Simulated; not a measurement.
## BeSe (F-43m): refractive index against wavelength

The refractive index of BeSe (F-43m) below the direct gap (4.69 eV on the mesh) is read from one computed spectrum, n = √(Re ε).

Symmetry: F-43m, No. 216, cubic system. The conventional cell has a = 5.070 Å, b = 5.070 Å, c = 5.070 Å, α = 90.00°, β = 90.00°, γ = 90.00°. Around Se on site c lie 4 Be at 2.20 Å. Be on site a is surrounded by 4 Se at 2.20 Å.

Method: PBE, independent particles, k-mesh 10×10×10 with interpolation inside its cells, Gaussian parameter 0.15 eV.

Launch of the response step: `dft run input.yaml --threads 4 --pin off --max-ram 8192MiB --backend cpu --events-out ev --progress --plain --runs-dir out`. The run took 7 s, on 4 threads of Arm Neoverse V1 (shared host).

```
wavelength (nm)  photon energy E (eV)       n
           1064                 1.165  2.5876
            850                 1.459  2.6075
            700                 1.771  2.6347
            633                 1.959  2.6543
            532                 2.331  2.7016
            450                 2.755       ?
            405                 3.061  2.8370
```

In the single-oscillator model n² − 1 = E₀E_d/(E₀² − E²), so 1/(n² − 1) = E₀/E_d − E²/(E₀E_d) is linear in E².

Working, on the rows shown:

| x = E² (eV²) | y = 1/(n² − 1) |
| --- | --- |
| 1.35784 | 0.175572 |
| 2.12762 | 0.172442 |
| 3.13716 | 0.168304 |
| 3.83641 | 0.165418 |
| 5.43137 | 0.158764 |
| 9.37179 | 0.141873 |

Means: x̄ = 4.2104, ȳ = 0.16373. Σ(x − x̄)(y − ȳ) = -0.1763, Σ(x − x̄)² = 41.9. Slope = -0.1763 / 41.9 = -0.004209; intercept = ȳ − slope · x̄ = 0.18145. Turned back into n, the line misses the rows shown by at most 0.0013.

Task: Predict the last column of the withheld row from the fit.

Result: At x = 7.5912 the line gives y = 0.1495, that is 2.7729. The run gave 2.7721, so the interpolation is off by 0.0008, 0.3 % of the range in the table.

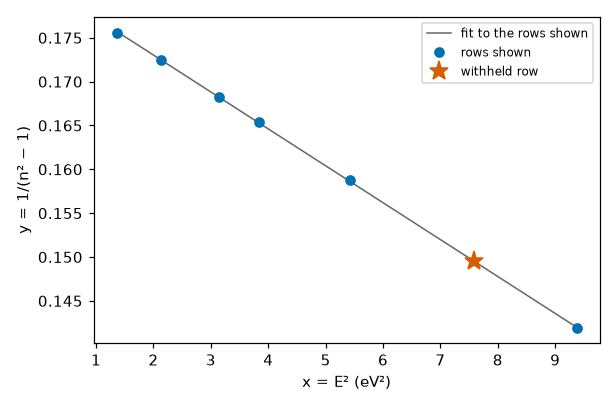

Refitted with all rows, the slope is -0.004203 and the intercept 0.18144. These give E₀ = √(intercept/−slope) = 6.57 eV and E_d = E₀/intercept = 36.2 eV; E₀ is 1.4 times the direct gap. The electronic limit at long wavelengths, without lattice vibrations, is n = √(1 + 1/intercept) = 2.552. The cell comes from an older database entry, whose edges can be off by a per cent or so. Excitons are left out and so are local fields; PBE gaps are as a rule too small. Spin-orbit coupling is left out.

[Logs are printed without paths, hosts, clocks, repeated set-up lines and the standing remarks that a program may print on its own settings, such as how far it seeks lower states.]
